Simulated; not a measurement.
# GeHO (quartet): the correlation ladder at distance Ge1–O2 = 1.628 Å, cc-pVTZ, part 2 of 2

Gaussian basis; cc-pVTZ, core rule «outside noble gas», up to 15 orbitals frozen.

### Step 11. CASSCF and MRCISD+Q, 11 electrons in 9 orbitals

File in.yaml:

```yaml
crystal:
  periodic: [false, false, false]
  atoms:
    - {symbol: Ge, position_ang: [0.000000, -0.034837, 0.281557]}
    - {symbol: O, position_ang: [0.000000, 0.073734, -1.342818]}
    - {symbol: H, position_ang: [0.000000, 1.340245, 1.023821]}
basis:
  gaussian: {orbitals: cc-pVTZ}
magnetization: {spin_polarized: false, initial_magnetization: 3}
correlation: {method: fic_mrcisd_q, electrons: outside_noble_gas, active_space: {window: {electrons: 11, orbitals: 9}, shells: [{species: Ge, l: s, shell: 4}, {species: Ge, l: p, shell: 4}, {species: H, l: s, shell: 1}, {species: O, l: s, shell: 2}, {species: O, l: p, shell: 2}]}}
```

Run with:

```console
> dft run in.yaml --threads 2 --pin off --events-out ev --progress --plain --max-ram 16896MiB --backend cuda --devices 0, --max-vram 18GiB
```

Output, shortened:

```text
Functional definition: HF
  name "HF"
  cite "Fock, Z. Phys. 61, 126 (1930) doi:10.1007/BF01340294"
  parent pbe
[...]
1033 factors; integrals over basis functions are off by at most 2.1e-7 eV
[...]
mean field -58524.65957794 eV, -2150.7415700503 hartree, gradient 2.5e-6 eV, S^2 3.750000; 12 other end points of the search recorded, 0 dependent functions left out
reference -58524.65957794 eV, -2150.7415700503 hartree; 22, 19 occupied and 65, 68 virtual orbitals, 1033 factors
state -58525.75885255 eV, -2150.7819676472 hartree
contracted CI cycle   1: correlation 0.00000000 eV, 0.0000000000 hartree, residual 3.10e1 eV
contracted CI cycle   2: correlation -6.20929545 eV, -0.2281873991 hartree, residual 5.55e0 eV
contracted CI cycle   3: correlation -6.45112830 eV, -0.2370745924 hartree, residual 1.33e0 eV
contracted CI cycle   4: correlation -6.46677547 eV, -0.2376496151 hartree, residual 3.58e-1 eV
contracted CI cycle   5: correlation -6.46794239 eV, -0.2376924987 hartree, residual 9.47e-2 eV
contracted CI cycle   6: correlation -6.46801892 eV, -0.2376953111 hartree, residual 2.69e-2 eV
contracted CI cycle   7: correlation -6.46802523 eV, -0.2376955429 hartree, residual 7.67e-3 eV
contracted CI cycle   8: correlation -6.46802576 eV, -0.2376955625 hartree, residual 2.17e-3 eV
contracted CI cycle   9: correlation -6.46802581 eV, -0.2376955642 hartree, residual 6.78e-4 eV
state -58525.75885255 eV, -2150.7819676472 hartree; corrected -58532.67183788 eV, -2151.0360151720 hartree
Total energy: -58532.67183788 eV, -2151.0360151720 hartree
Checks for a lower state left out: starts, orbital_swaps
```

Wall time 6.5 s (1 × H100 (card shared with other runs) with 2 threads of AMD EPYC 7R13, shared host); peak host memory 0.88 GiB.

From the report: 2,324 determinants; active occupations 2.00, 2.00, 1.98, 1.97, 1.00, 1.00, 1.00, 0.03, 0.02.

### Step 12. CASSCF and NEVPT2, 11 electrons in 9 orbitals

File in.yaml:

```yaml
crystal:
  periodic: [false, false, false]
  atoms:
    - {symbol: Ge, position_ang: [0.000000, -0.034837, 0.281557]}
    - {symbol: O, position_ang: [0.000000, 0.073734, -1.342818]}
    - {symbol: H, position_ang: [0.000000, 1.340245, 1.023821]}
basis:
  gaussian: {orbitals: cc-pVTZ}
magnetization: {spin_polarized: false, initial_magnetization: 3}
correlation: {method: sc_nevpt2, electrons: outside_noble_gas, active_space: {window: {electrons: 11, orbitals: 9}, shells: [{species: Ge, l: s, shell: 4}, {species: Ge, l: p, shell: 4}, {species: H, l: s, shell: 1}, {species: O, l: s, shell: 2}, {species: O, l: p, shell: 2}]}}
```

Run with:

```console
> dft run in.yaml --threads 1 --pin off --events-out ev --progress --plain --max-ram 5632MiB --backend cpu
```

Output, shortened:

```text
Functional definition: HF
  name "HF"
  cite "Fock, Z. Phys. 61, 126 (1930) doi:10.1007/BF01340294"
  parent pbe
[...]
1033 factors; integrals over basis functions are off by at most 2.1e-7 eV
[...]
mean field -58524.65957794 eV, -2150.7415700503 hartree, gradient 2.5e-6 eV, S^2 3.750000; 12 other end points of the search recorded, 0 dependent functions left out
reference -58524.65957794 eV, -2150.7415700503 hartree; 22, 19 occupied and 65, 68 virtual orbitals, 1033 factors
state -58525.75885255 eV, -2150.7819676472 hartree
state -58525.75885255 eV, -2150.7819676472 hartree; corrected -58531.53149439 eV, -2150.9941083218 hartree
Total energy: -58531.53149439 eV, -2150.9941083218 hartree
Checks for a lower state left out: starts, orbital_swaps
```

Run time: 12 s. Hardware: 1 thread of AMD EPYC 7R13, shared host.

From the report: 2,324 determinants; active occupations 2.00, 2.00, 1.98, 1.97, 1.00, 1.00, 1.00, 0.03, 0.02.

### Step 13. Natural occupations

Natural occupations of the CASSCF valence state about the gap (report; correlated orbitals 3 to 9): 1.984, 1.972, 1.004, 1.002, 1.000, 0.027, 0.017. The count of effectively unpaired electrons, Σ n²(2 − n)², is 3.01; a single determinant of this spin has 3.

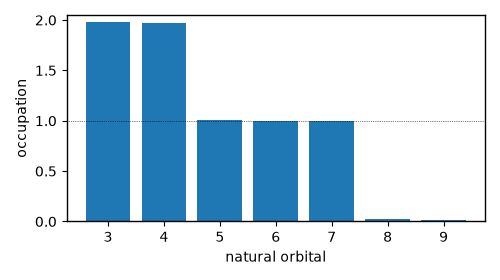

Natural occupations of the CASSCF valence state.

### Step 14. The ladder

The yardstick is UCCSDT(Q), where the cluster series has nearly closed. Rows without a time come out of other runs: HF, MP2 and CCSD of CCSD(T), CCSDT of CCSDT(Q), CASSCF and MRCISD of the multireference runs. The times of RCCSD(T), UCCSD(T) include forces.

Differences are taken before rounding.

```
          method  energy from the lowest RHF (kJ/mol)  from UCCSDT(Q) (kJ/mol)         time
             RHF                                  0.0                   +784.5             
             UHF                                -19.7                   +764.8             
            RMP2                               -692.4                    +92.1             
            UMP2                               -692.8                    +91.7             
           RCCSD                               -755.8                    +28.8             
           UCCSD                               -757.5                    +27.0             
        RCCSD(T)                               -779.6                     +4.9         48 s
        UCCSD(T)                               -780.9                     +3.6         44 s
         BCCD(T)                               -779.7                     +4.8         27 s
          RCCSDT                               -782.2                     +2.3             
          UCCSDT                               -783.5                     +1.0             
       RCCSDT(Q)                               -783.0                     +1.5   16 s (GPU)
       UCCSDT(Q)                               -784.5                        0   13 s (GPU)
     CASSCF pair                                -44.1                   +740.4             
     MRCISD pair                               -714.1                    +70.4             
   MRCISD+Q pair                               -768.6                    +15.9  3.7 s (GPU)
  CASSCF valence                               -106.1                   +678.4             
  NEVPT2 valence                               -663.1                   +121.5         12 s
  MRCISD valence                               -730.2                    +54.4             
MRCISD+Q valence                               -773.1                    +11.4  6.5 s (GPU)
```

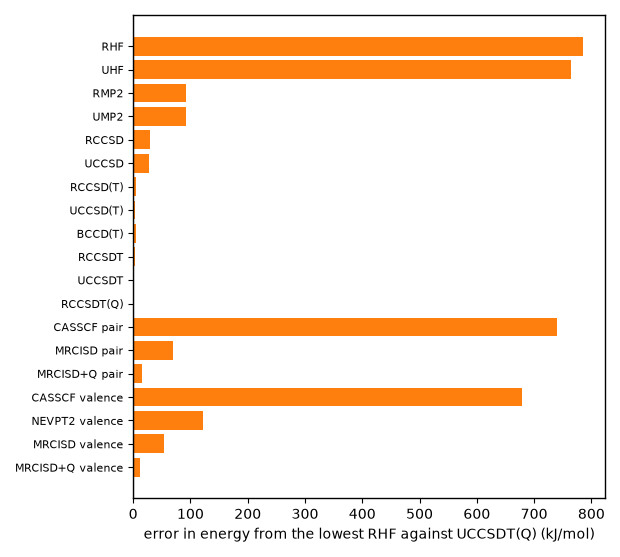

How far each level lands from UCCSDT(Q).

Some runs used a GPU and others CPU threads alone; cost is compared among the CPU runs only.

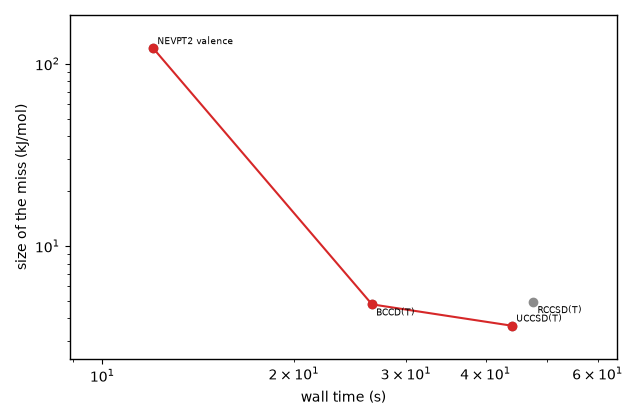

Accuracy for the time spent; red marks the levels that beat every quicker one drawn. Times are from a shared host.

Not comparable, so not listed: CISD; CASSCF and NEVPT2, 5 electrons in 5 orbitals (they don't share determinant, frozen orbitals or solution with the rows shown, or repeat one).

### Step 15. What came out

What follows sums up all 2 parts.

| quantity | value |
| --- | --- |
| UCCSDT(Q) below the RHF energy | -8.1310 eV |
| RMP2 from UCCSDT(Q) | +92.1 kJ/mol |
| UMP2 from UCCSDT(Q) | +91.7 kJ/mol |
| RCCSD from UCCSDT(Q) | +28.8 kJ/mol |
| RCCSD(T) from UCCSDT(Q) | +4.9 kJ/mol |
| UCCSD(T) from UCCSDT(Q) | +3.6 kJ/mol |
| RCCSDT(Q) from UCCSDT(Q) | +1.5 kJ/mol |
| MRCISD+Q pair from UCCSDT(Q) | +15.9 kJ/mol |
| NEVPT2 valence from UCCSDT(Q) | +121.5 kJ/mol |
| MRCISD+Q valence from UCCSDT(Q) | +11.4 kJ/mol |
| levels within 1 kcal/mol (43 meV) | UCCSD(T), RCCSDT, UCCSDT, RCCSDT(Q) |
| T1 diagnostic | 0.028 |
| effectively unpaired electrons | 3.01 |

What this shows: RCCSD(T) misses by +4.9 kJ/mol, 0.6 % of the correlation energy. One determinant dominates. Of the multireference levels listed MRCISD+Q valence comes nearest in total energy (+11.4 kJ/mol), which doesn't show that its space is the better one. These misses are within one basis, not against nature; the frozen cores of restricted and unrestricted runs differ, which can shift their rows.

UCCSD(T) reaches 3.6 kJ/mol from the reference in 44 s; the quickest level in the cost chart, NEVPT2 valence, takes 12 s and misses by 121.5 kJ/mol.
